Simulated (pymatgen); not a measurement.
# NaCuO₂: X-ray and neutron lines compared

NaCuO₂ in the monoclinic space group C2/m, with a = 6.354 Å, b = 2.748 Å, c = 6.104 Å and β = 120.8°. The two patterns below are simulations from the same structure, for Mo Kα₁ radiation (0.7093 Å) and neutrons of 1.494 Å (without magnetic scattering). The axis d doesn’t depend on the wavelength, so lines of the same planes stand at the same place.

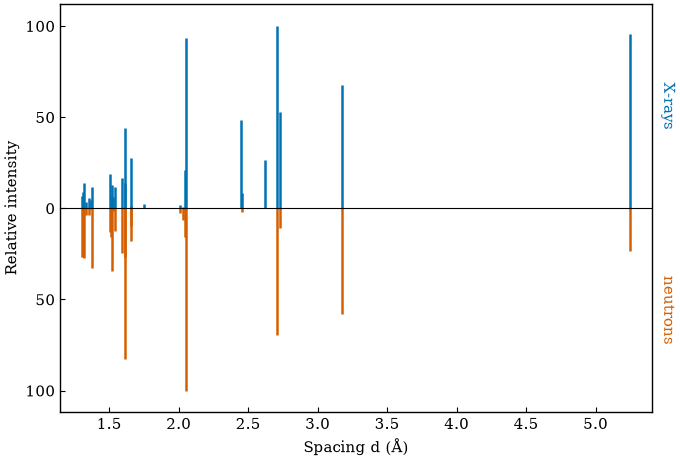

In the range that both cover, (202̄) (d = 2.705 Å) is the strongest line with X-rays and (111) (d = 2.050 Å) with neutrons. (113̄) goes from 44 % with X-rays to 83 % with neutrons. (001) goes from 96 % with X-rays to 24 % with neutrons. X-rays scatter from electrons, so Cu with 29 of them outweighs O with 8, and the atoms' scattering falls off towards small d. Neutrons scatter from nuclei, without such a fall-off, and with scattering lengths that have nothing to do with the number of electrons: 7.7 fm for Cu, 3.6 fm for Na and 5.8 fm for O. The X-ray pattern was computed with B factors of 0.9 to 1.2 Å², the neutron pattern with the atoms at rest. Both patterns are scaled to their strongest line in the range shown; lines under about 0.5 % are missing.

Wall times of the underlying runs (pymatgen, NaCuO2), all on 1 thread of Arm Neoverse V1, shared host:

| run | wall time |
| --- | --- |
| X-ray powder pattern | 1.4 s |
| neutron powder pattern | 1.4 s |
